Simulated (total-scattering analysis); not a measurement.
# Which pairs make the peaks of G(r)? The case of liquid CoO

512 atoms of liquid CoO at 2850 K were simulated by classical molecular dynamics, Morse and Coulomb pair potential with partial charges (Pedone, Malavasi, Menziani, Cormack and Segre, J. Phys. Chem. B 110, 11780 (2006)). The density is 4.12 g/cm³. All curves are averages over 5.2 ps.

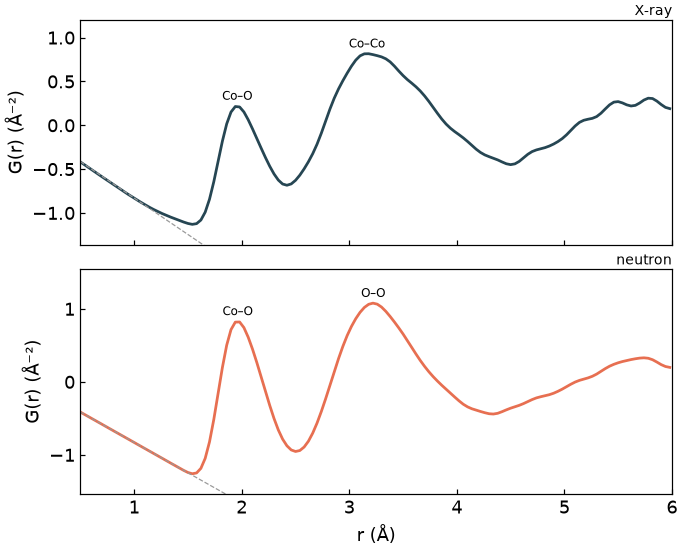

In the X-ray curve the peak at 1.96 Å comes mainly from Co–O pairs and that at 3.16 Å from Co–Co pairs. In the neutron curve the peak at 1.96 Å comes mainly from Co–O pairs and that at 3.22 Å from O–O pairs. X-rays bring out Co–Co (60 % of their weight at Q = 0, 9 % for neutrons), neutrons O–O (49 % against 5 %). At small r no two atoms meet, and G(r) follows −4πρ₀r (dashed) with ρ₀ = 0.0662 atoms per Å³. Measured curves are checked by that slope. The curves include the broadening of a measurement up to Q = 30 Å⁻¹ with a Lorch window.

Run time: 2 min on 1 thread of Arm Neoverse V2, shared host (LAMMPS, dynamics of 58040 steps in all, CoO, 512 atoms).
